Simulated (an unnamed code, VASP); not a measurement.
## BAs in two plane-wave programs

One calculation is typed for both programs; each brings its own data sets and cutoff. How far apart do they land?

Program: the unnamed code. Level of theory: plane waves, with VASP 6.6.1 beside it; zone-centre phonons at PBEsol with D3(BJ). Results are calculated unless marked as measured.

## 1. Set-up

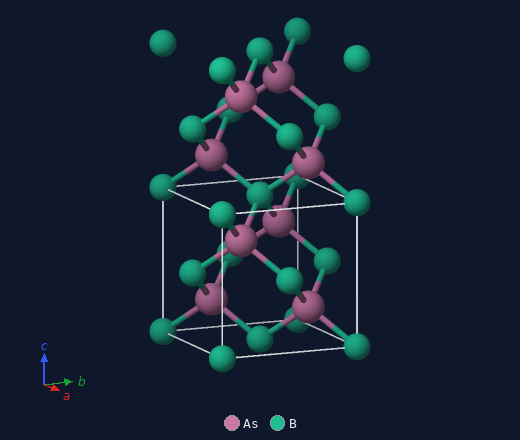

Start, viewed slightly off an axis; arsenic pink, boron teal. 1×1×2 cells are drawn. This picture shows the conventional cell, with its axes. Bonds to atoms that aren't drawn are left out. Some periodic images of atoms are drawn too.

Structure file:

```cif
data_structure
_symmetry_space_group_name_H-M 'P 1'
_symmetry_Int_Tables_number 1
_cell_length_a 3.3529
_cell_length_b 3.3529
_cell_length_c 3.3529
_cell_angle_alpha 60.000
_cell_angle_beta 60.000
_cell_angle_gamma 60.000
_cell_volume 26.65
loop_
_atom_site_label
_atom_site_type_symbol
_atom_site_fract_x
_atom_site_fract_y
_atom_site_fract_z
_atom_site_occupancy
As1 As 0.75000 0.75000 0.75000 1
B2 B 0.00000 0.00000 0.00000 1
```

## 2. VASP: zone-centre phonons, PBEsol with D3(BJ)

Second derivatives magnify differences that forces hide, and they need a tight electronic threshold.

Lines of VASP's logs that name or quote its potential files are left out.

File INCAR:

```
SYSTEM = BAs
PREC = Accurate
ENCUT = 450
EDIFF = 1E-08
NELM = 100
ISMEAR = 0
SIGMA = 0.03
LREAL = .FALSE.
ALGO = Normal
GGA = PS
IVDW = 12
NBANDS = 10
LORBIT = 11
LWAVE = .FALSE.
LCHARG = .FALSE.
KPAR = 2
IBRION = 6
NFREE = 2
POTIM = 0.015
NSW = 1
ISIF = 2
```

File POSCAR:

```
BAs
1.0
    0.0000000000      2.3708412313      2.3708412313
    2.3708412313      0.0000000000      2.3708412313
    2.3708412313      2.3708412313      0.0000000000
As B
1 1
Direct
    0.7500000000      0.7500000000      0.7500000000
    0.0000000000      0.0000000000      0.0000000000
```

File KPOINTS:

```
Automatic mesh
0
Gamma
8 8 8
0 0 0
```

Potentials, in the order of the species: As and B (PBE family, release 64).

On the command line:

```sh
$ mpirun -np 2 vasp_std
```

Numbers of over 12 decimals in the logs are rounded to 6 here.

What it wrote:

```text
[banner, memory and clock lines left out]
running    2 mpi-ranks, on    1 nodes
 distrk:  each k-point on    1 cores,    2 groups
 distr:  one band on    1 cores,    1 groups

 POSCAR found type information on POSCAR AsB
 POSCAR found :  2 types and       2 ions
|                                                                             |
|               ----> ADVICE to this user running VASP <----                  |
|                                                                             |
|     You enforced a specific xc type in the INCAR file but a different       |
|     [... a line on the potential file left out ...]
|     I HOPE YOU KNOW WHAT YOU ARE DOING!                                     |
|                                                                             |

 LDA part: xc-table for (Slater+PW92), standard interpolation
 POSCAR, INCAR and KPOINTS ok, starting setup
 FFT: planning ... GRIDC
 FFT: planning ... GRID_SOFT
 FFT: planning ... GRID
 WAVECAR not read
 entering main loop
       N       E                     dE             d eps       ncg     rms          rms(c)
DAV:   1     0.928869737951E+01    0.92887E+01   -0.34809E+03   580   0.635E+02
DAV:   2    -0.122761026137E+02   -0.21565E+02   -0.20887E+02   794   0.994E+01
DAV:   3    -0.128445068412E+02   -0.56840E+00   -0.56751E+00   678   0.162E+01
DAV:   4    -0.128458867291E+02   -0.13799E-02   -0.13798E-02   726   0.927E-01
DAV:   5    -0.128458885636E+02   -0.18345E-05   -0.18348E-05   684   0.307E-02    0.499E+00
DAV:   6    -0.122747920420E+02    0.57110E+00   -0.14695E+00   622   0.528E+00    0.247E+00
DAV:   7    -0.122007901598E+02    0.74002E-01   -0.20270E-01   696   0.233E+00    0.942E-01
DAV:   8    -0.121912812894E+02    0.95089E-02   -0.19916E-02   630   0.811E-01    0.955E-02
DAV:   9    -0.121914089657E+02   -0.12768E-03   -0.62991E-04   652   0.165E-01    0.538E-02
DAV:  10    -0.121914665697E+02   -0.57604E-04   -0.96308E-05   626   0.605E-02    0.114E-02
DAV:  11    -0.121914690250E+02   -0.24553E-05   -0.18575E-06   716   0.107E-02    0.104E-02
DAV:  12    -0.121914687834E+02    0.24159E-06   -0.11056E-06   650   0.545E-03    0.283E-03
DAV:  13    -0.121914688236E+02   -0.40205E-07   -0.34431E-08   702   0.139E-03    0.128E-03
DAV:  14    -0.121914688810E+02   -0.57389E-07   -0.73933E-09   410   0.473E-04    0.967E-05
DAV:  15    -0.121914688815E+02   -0.54177E-09   -0.32064E-10   356   0.157E-04
   1 F= -.12751681E+02 E0= -.12751681E+02  d E =-.379877E-11
[...]
2 F= -.12749719E+02 E0= -.12749719E+02  d E =-.784082E-11
[...]
3 F= -.12749719E+02 E0= -.12749719E+02  d E =-.782137E-11
[...]
4 F= -.12749719E+02 E0= -.12749719E+02  d E =-.779733E-11
 Finite differences progress:
  Degree of freedom:   2/  2
  Displacement:        1/  2
  Total:               3/  4
 bond charge predicted
       N       E                     dE             d eps       ncg     rms          rms(c)
DAV:   1    -0.121898749786E+02   -0.36942E-03   -0.50211E-01  1912   0.472E+00    0.151E-01
DAV:   2    -0.121896824658E+02    0.19251E-03   -0.39081E-03  2292   0.439E-01    0.781E-02
DAV:   3    -0.121895028841E+02    0.17958E-03   -0.61197E-04  2232   0.139E-01    0.111E-02
DAV:   4    -0.121895054120E+02   -0.25279E-05   -0.28580E-05  2190   0.393E-02    0.650E-03
DAV:   5    -0.121895055627E+02   -0.15066E-06   -0.71256E-07  2302   0.606E-03    0.579E-04
DAV:   6    -0.121895055617E+02    0.95037E-09   -0.32086E-08  2208   0.116E-03
   5 F= -.12749719E+02 E0= -.12749719E+02  d E =-.775713E-11
 Finite differences progress:
  Degree of freedom:   2/  2
  Displacement:        2/  2
  Total:               4/  4
```

Parts of OUTCAR (step 2):

```text
ion  position               nearest neighbor table
   1  0.750  0.750  0.750-   2 2.05   2 2.05   2 2.05   2 2.05
   2  0.000  0.000  0.000-   1 2.05   1 2.05   1 2.05   1 2.05

  LATTYP: Found a face centered cubic cell.
 ALAT       =     4.7416824626

 Subroutine GETGRP returns: Found 24 space group operations
 (whereof 24 operations were pure point group operations)

The static configuration has the point symmetry T_d .

 Found     29 irreducible k-points:

   k-points           NKPTS =     29   k-points in BZ     NKDIM =     29   number of bands    NBANDS=     10

   dimension x,y,z NGX =    24 NGY =   24 NGZ =   24
   dimension x,y,z NGXF=    48 NGYF=   48 NGZF=   48

   ENCUT  =  450.0 eV  33.07 Ry    5.75 a.u.   5.80  5.80  5.80*2*pi/ulx,y,z

   NELECT =       8.0000    total number of electrons

 k-points in reciprocal lattice and weights: Automatic mesh
   0.00000000  0.00000000  0.00000000       0.002
   0.12500000  0.00000000  0.00000000       0.016
   0.25000000  0.00000000  0.00000000       0.016
   0.37500000  0.00000000  0.00000000       0.016
   0.50000000  0.00000000  0.00000000       0.008
   0.12500000  0.12500000  0.00000000       0.012
   0.25000000  0.12500000  0.00000000       0.047
   0.37500000  0.12500000  0.00000000       0.047
   0.50000000  0.12500000  0.00000000       0.047
[...]
-0.37500000  0.50000000  0.12500000       0.023
  -0.25000000  0.50000000  0.25000000       0.012

 Edisp (eV)   -0.56021

 average (electrostatic) potential at core
       1 -48.3539       2 -26.6369

 E-fermi :   6.5189

 k-point     1 :       0.0000    0.0000    0.0000
  band No.  band energies     occupation
      1      -9.3513      2.00000
      2       6.1879      2.00000
      3       6.2959      2.00000
      4       6.4016      2.00000
      5       9.4742      0.00000
      6       9.5549      0.00000
      7       9.6386      0.00000
      8      11.2579      0.00000
      9      15.7494      0.00000
    ...

 k-point     2 :       0.1250    0.0000    0.0000
  band No.  band energies     occupation
      1      -9.0892      2.00000
      2       4.2509      2.00000
      3       5.8045      2.00000
      4       5.9269      2.00000
      5       9.7509      0.00000
      6      10.0856      0.00000
      7      10.1957      0.00000
      8      12.4591      0.00000
      9      16.7364      0.00000
    ...

 k-point     3 :       0.2500    0.0000    0.0000
  band No.  band energies     occupation
      1      -8.3240      2.00000
      2       1.2263      2.00000
      3       5.0692      2.00000
      4       5.1815      2.00000
      5       9.4475      0.00000
      6      10.8937      0.00000
      7      11.0306      0.00000
      8      14.2922      0.00000
      9      17.4946      0.00000
    ...

 Edisp (eV)   -0.56021

  Total       0.00073     0.00463     0.00463     0.00000     0.12914     0.00000
  in kB       0.04383     0.27808     0.27808     0.00000     7.76305     0.00000
  external pressure =        0.20 kB  Pullay stress =        0.00 kB

  energy-cutoff  :      450.00
  volume of cell :       26.65
      direct lattice vectors                 reciprocal lattice vectors
     0.000000000  2.370841231  2.370841231    -0.210895607  0.210895607  0.210895607
     2.370841231  0.000000000  2.370841231     0.210895607 -0.210895607  0.210895607
     2.370841231  2.370841231  0.000000000     0.210895607  0.210895607 -0.210895607

 POSITION                                       TOTAL-FORCE (eV/Angst)
 -----------------------------------------------------------------------------------
      3.55626      3.55626      3.55626        -0.261536      0.000000      0.000000
     -0.01500      0.00000      0.00000         0.261536     -0.000000     -0.000000
 -----------------------------------------------------------------------------------
    total drift:                                0.000040     -0.000000     -0.000000

  FREE ENERGIE OF THE ION-ELECTRON SYSTEM (eV)
  ---------------------------------------------------
  free  energy   TOTEN  =       -12.7497194303 eV

  energy  without entropy=      -12.7497194303  energy(sigma->0) =      -12.74971943

 Eigenvectors and eigenvalues of the dynamical matrix
 ----------------------------------------------------

   1 f  =   21.237613 THz   133.439857 2PiTHz  708.410513 cm-1    87.831670 meV
             X         Y         Z           dx          dy          dz
      3.556262  3.556262  3.556262    -0.350852    0.054862   -0.000000
      0.000000  0.000000  0.000000     0.923599   -0.144422   -0.000000

   2 f  =   21.237613 THz   133.439857 2PiTHz  708.410513 cm-1    87.831670 meV
             X         Y         Z           dx          dy          dz
      3.556262  3.556262  3.556262     0.000000    0.000000   -0.355116
      0.000000  0.000000  0.000000     0.000000    0.000000    0.934822

   3 f  =   21.237613 THz   133.439857 2PiTHz  708.410513 cm-1    87.831670 meV
             X         Y         Z           dx          dy          dz
      3.556262  3.556262  3.556262     0.054862    0.350852    0.000000
      0.000000  0.000000  0.000000    -0.144422   -0.923599    0.000000

   4 f/i=    0.000209 THz     0.001316 2PiTHz    0.006986 cm-1     0.000866 meV
             X         Y         Z           dx          dy          dz
      3.556262  3.556262  3.556262    -0.101908   -0.894153    0.252978
      0.000000  0.000000  0.000000    -0.038712   -0.339667    0.096100

   5 f/i=    0.000209 THz     0.001316 2PiTHz    0.006986 cm-1     0.000866 meV
             X         Y         Z           dx          dy          dz
      3.556262  3.556262  3.556262     0.072031    0.246128    0.898958
      0.000000  0.000000  0.000000     0.027363    0.093498    0.341492

   6 f/i=    0.000209 THz     0.001316 2PiTHz    0.006986 cm-1     0.000866 meV
             X         Y         Z           dx          dy          dz
      3.556262  3.556262  3.556262    -0.926455    0.117491    0.042066
      0.000000  0.000000  0.000000    -0.351937    0.044632    0.015980

 ELASTIC MODULI CONTR FROM IONIC RELAXATION (kBar)
 Direction    XX          YY          ZZ          XY          YZ          ZX
 --------------------------------------------------------------------------------
 XX          -0.0000      0.0000      0.0000      0.0000     -0.0000      0.0000
 YY           0.0000     -0.0000     -0.0000      0.0000      0.0000      0.0000
 ZZ           0.0000     -0.0000     -0.0000     -0.0000      0.0000      0.0000
 XY           0.0000      0.0000     -0.0000   -255.0624      0.0000      0.0000
 YZ          -0.0000      0.0000      0.0000      0.0000   -255.0624      0.0000
 ZX           0.0000      0.0000      0.0000      0.0000      0.0000   -255.0624
 --------------------------------------------------------------------------------

 total charge
# of ion       s       p       d       tot
------------------------------------------
    1        1.175   1.684   0.092   2.950
    2        0.658   1.195   0.000   1.852
--------------------------------------------------
tot          1.832   2.878   0.092   4.802

[... 3 further parts left out ...]
```

CONTCAR:

```
BAs
   1.00000000000000
     0.0000000000000000    2.3708412313000000    2.3708412313000000
     2.3708412313000000    0.0000000000000000    2.3708412313000000
     2.3708412313000000    2.3708412313000000    0.0000000000000000
  As              B
     1     1
Direct
     0.7500000000000000    0.7500000000000000    0.7500000000000000
     0.0031634341013580   -0.0031634341013580   -0.0031634341013580
```

## 3. The unnamed code: zone-centre phonons, PBEsol with D3(BJ)

The unnamed code runs on its default PAW (the set named soft_2) files.

The same cell, functional, mesh and smearing now go to the unnamed code, which takes its cutoff from its data sets.

File input.yaml:

```yaml
crystal:
  lattice:
    - [0.0, 2.3708412313, 2.3708412313]
    - [2.3708412313, 0.0, 2.3708412313]
    - [2.3708412313, 2.3708412313, 0.0]
  atoms:
    - { symbol: As, position: [0.75, 0.75, 0.75] }
    - { symbol: B, position: [0.0, 0.0, 0.0] }
hamiltonian:
  xc: pbesol
  pseudopotentials: { kind: paw }
  dispersion: d3bj
kpoints:
  mp_grid: { grid: [8, 8, 8] }
scf:
  occupations: { method: gaussian, width: 0.03 }
phonons:
  method: dfpt
  qpoints: [[0, 0, 0]]
```

On the command line:

```sh
$ dft run input.yaml --threads 4 --pin off --max-ram 9216MiB --backend cpu --events-out ev --progress --plain --runs-dir out
```

What it wrote:

```text
zone centre: on kpoints.mp_grid the ground state, and the responses unless they are solved on pairs of k-points, stand on 59 of the mesh's 512 k-points, reduced under 8 symmetry operations, with k and −k counted as one. Each operation leaves every solved displacement unchanged or reverses it
Engine: dft, aarch64-unknown-linux-gnu
Pseudopotentials: kind: paw
Pseudopotential: As, paw, valence charge 15, recommended cutoff 420 eV (normal), As.paw
Pseudopotential: B, paw, valence charge 3, recommended cutoff 420 eV (normal), B.paw
Functional definition: PBEsol
  exchange = pbesol_x
  correlation = pbesol_c
Crystal: 2 atoms, lattice volume = 26.652 Å³
Basis set: ecut = 420 eV, 531 PW (Γ), exchange–correlation on 48×48×48 points (8 copies of the dense FFT grid, shifted against one another)
Bands: 13, of which v1, the nominal top of the filled ones, is band 9 counted from 1 (8 counted from 0)
Symmetry: 24 space group operations
k-points: 59 of 512 (irreducible under 8 space group operations, time reversal used)
Non-local potential: As, projectors of the file, l = 0: 2, l = 1: 2, l = 2: 3, l = 3: 1
Non-local potential: B, projectors of the file, l = 0: 2, l = 1: 2, l = 2: 1
PAW form: soft (Blöchl's): semilocal exchange-correlation on the pseudo side does not see the compensation charge
PAW frozen core: As, regenerated for the run's functional, and the local potential with it (the file was generated under x = pbe(κ = 0.804, μ = 0.219515), c = pbe(β = 0.066725))
PAW frozen core: B, regenerated for the run's functional, and the local potential with it (the file was generated under x = pbe(κ = 0.804, μ = 0.219515), c = pbe(β = 0.066725))
PAW one-centre angular grid: As, 590 points (default); XC on 64 Gauss nodes
PAW one-centre angular grid: B, 110 points (default); XC on 64 Gauss nodes
Initial density: superposition of atomic densities (neutral atoms: chi_scale 0, normalization atom), corrected by the library's trained network
Initial wavefunctions: pseudopotential atomic-orbital guess
Functional: x = pbesol(κ = 0.804, μ = 0.123457), c = pbesol(β = 0.046)
SCF iter   1: F=—  HF=-4966.324852 eV  |F-HF|=—  |Δ(HF+E_count)|=         —  Δρ=4.76e-3  dr2=8.15e-3  ethr=1.77e-3  ⟨swp⟩=5.8  Hψ=4311  notcnv=0
preconditioner: auto → none  [insulator: Δε(μ)=1.054 eV  Ē_g=12.557 eV  σ=0.030 eV  W_gap=1.00  n_scr=8 (ndim 8)  ℏωp=20.3 eV  f_vac=0.000  D(μ)=0.00/eV (n_scr^D=0)  ε∞_Penn≈3.6]
SCF iter   2: F=—  HF=-4966.322248 eV  |F-HF|=—  |Δ(HF+E_count)|=   2.60e-3  Δρ=9.56e-4  dr2=2.75e-4  ethr=4.53e-5  ⟨swp⟩=2.1  Hψ=1525  notcnv=0
SCF iter   3: F=—  HF=-4966.322168 eV  |F-HF|=—  |Δ(HF+E_count)|=   7.97e-5  Δρ=3.80e-4  dr2=2.56e-5  ethr=1.53e-6  ⟨swp⟩=2.0  Hψ=1298  notcnv=0
SCF iter   4: F=—  HF=-4966.322179 eV  |F-HF|=—  |Δ(HF+E_count)|=   1.12e-5  Δρ=1.65e-4  dr2=3.74e-6  ethr=1.42e-7  ⟨swp⟩=1.9  Hψ=966  notcnv=0
SCF iter   5: F=—  HF=-4966.322183 eV  |F-HF|=—  |Δ(HF+E_count)|=   3.59e-6  Δρ=2.47e-5  dr2=7.03e-8  ethr=2.08e-8  ⟨swp⟩=2.0  Hψ=990  notcnv=0
SCF iter   6: F=—  HF=-4966.322184 eV  |F-HF|=—  |Δ(HF+E_count)|=   6.27e-7  Δρ=1.35e-6  dr2=2.30e-10  ethr=3.91e-10  ⟨swp⟩=2.0  Hψ=1003  notcnv=0
SCF iter   7: F=-4966.322184 eV  HF=-4966.322184 eV  |F-HF|=0.00e0  |Δ(HF+E_count)|=  4.64e-10  Δρ=7.05e-8  dr2=5.07e-13  ethr=1.00e-12  ⟨swp⟩=5.4  Hψ=3086  notcnv=0
SCF 1 converged in 7 iterations: F = -4966.322184 eV  dr2 = 5.07e-13
  greatest PAW one-centre occupation: 0.999 electrons in one spin orbital (limit 2), on the As atom at site 0 (counted from 0), in its partial waves of l = 2
DFPT response loops at Γ: preconditioner auto → none (the input reference at scf.mixing.eps_inf says where Resta's filter doesn't serve); β = 0.50; Broyden in place of MSR1
SCF converged after 7 iterations
Free energy (F): -4966.322184 eV
Harris-Foulkes:  -4966.322184 eV  (|F-HF|=0.00e0)
Internal energy: -4966.322184 eV  (E = F + TS)
E sigma→0 (E₀):  -4966.322184 eV
Fermi energy:    11.933754 eV
--- Per-component energies (eV) ---
  E_band       = -206.760958
  E_kinetic    = 152.844568
  E_local      = -1676.815394  (includes V_loc(G=0)·N_el)
  E_nonlocal   = -655.449764
  E_hartree    = 932.389331
  E_xc         = -111.044711
  E_vxc        = -117.956704  (∫ρ·V_xc dr)
  E_paw        = -1870.037889  (= ΣΔE_a)
  E_vpaw       = 225.837669  (= ΣTr[D̂ρ^β])
  E_aug_tail   = 0.000008  (compensation charges beyond the density's cutoff)
  E_ewald      = -1738.629110
  E_disp       = -0.560361  (pairwise vdW)
  E_core_change = 0.981140  (= ΣΔE_core)
  E_smearing   = -0.000000  (= −TS)
  E_closure    = -0.000000  (closes the sum)
  Σ components = -4966.322184   (vs F -4966.322184, Δ=0.00e0)
--- Band table (eV; the first three rows and the last of 59) ---
  k-point 0: bands = [... 5 lower, -4.2482, 11.3940, 11.3940, 11.3940, 14.6653, 14.6653, 14.6653, 16.3366]
  k-point 1: bands = [... 5 lower, -3.9863, 9.3954, 10.9415, 10.9415, 14.8333, 15.2597, 15.2597, 17.5486]
  k-point 2: bands = [... 5 lower, -3.2224, 6.3631, 10.2141, 10.2141, 14.5311, 16.0658, 16.0658, 19.3973]
  k-point 58: bands = [... 5 lower, 0.2259, 3.2574, 5.7203, 6.0226, 16.5851, 17.4228, 18.1234, 18.5481]
--- Phonons (Γ-DFPT): 2 representative perturbations + reference, on 59 of 512 k-points (Σ response iterations 6) ---
  k mesh reduced under 8 symmetry operations, with k and −k counted as one. Each operation leaves every solved displacement unchanged or reverses it
  ASR residual: 9.582e-6 → 0.000e0 eV/Å²; symmetrization residual: 4.582e-7 eV/Å²
  pairwise dispersion correction: d3bj (s6 = 1.0, s8 = 2.9491, a1 = 0.4466, a2_bohr = 6.1742), with the weights of each atom's references fixed at the reference crystal's, and the forces and stress that the weights' published response gives there kept as a pressure on the atom's counted neighbours (hamiltonian.dispersion)
  ASR residual per site (eV/Å²): 9.58e-6 4.62e-6
  Γ frequencies (cm⁻¹): 0.00 0.00 0.00 702.34 702.34 702.34
  non-analytic LO–TO correction: not included (Born effective charges unavailable; polar crystals: no LO–TO splitting at Γ)
--- Phonons (arbitrary-q DFPT): 1 explicit q-point ---
  q = [0, 0, 0] (of the zone-centre solve; hermiticity 5.35e-8, symmetrization 7.11e-14): -0.00 -0.00 0.00 702.34 702.34 702.34
  sum rule: each row above includes the acoustic sum rule's correction from the zone centre's row sums; it moved no ω² by more than (0.34 cm⁻¹)²
```

It took 3.2 s on 4 threads of Arm Neoverse N1, shared host; peak memory 0.37 GiB; 11 s of CPU time.

The column dr2 measures how far the density is from self-consistency, as an energy; F and HF (Harris–Foulkes) agree once it is small.

## 4. Differences

Known differences besides the PAW data sets themselves: the data sets hold 18 valence electrons in the unnamed code (default PAW (the set named soft_2) files) and 8 in VASP; the cutoff is 420 eV in the unnamed code and 450 eV in VASP; the unnamed code makes its cores anew for this functional, VASP keeps those of its PBE data sets; VASP leaves aspherical gradient terms in its spheres out (LASPH is not set), the unnamed code keeps them; the unnamed code takes the dispersion share of the force constants at frozen C6 weights, VASP differentiates the full forces; VASP uses finite displacements, the unnamed code perturbation theory. Total energies have different zeros and are not compared.

Both answers:

```csv
quantity,unnamed code,VASP,difference
mode 4 to 6 (cm⁻¹),702.3,708.4,-0.86 %
```

## 5. Summary of results

| Quantity | Value |
| --- | --- |
| difference in mode 4 to 6 (zone-centre phonons, PBEsol with D3(BJ)) | -0.86 % |

What this shows: The difference in mode 4 to 6 is -0.86 % (zone-centre phonons, PBEsol with D3(BJ)), within the 3 % picked in this series as the mark of a large difference. Differences of this kind measure data sets and numerical settings, not the functional's error against experiment.

[Lines on the potential files, build, host, timing and source positions are cut from VASP's logs without a mark.]

[Logs are printed without paths, hosts, clocks, repeated set-up lines and the standing remarks that a program may print on its own settings, such as how far it seeks lower states.]

[Hosts, paths, dates, database ids (printed as entryN), source tags and the programs' standing remarks are cut or masked in the printed files.]
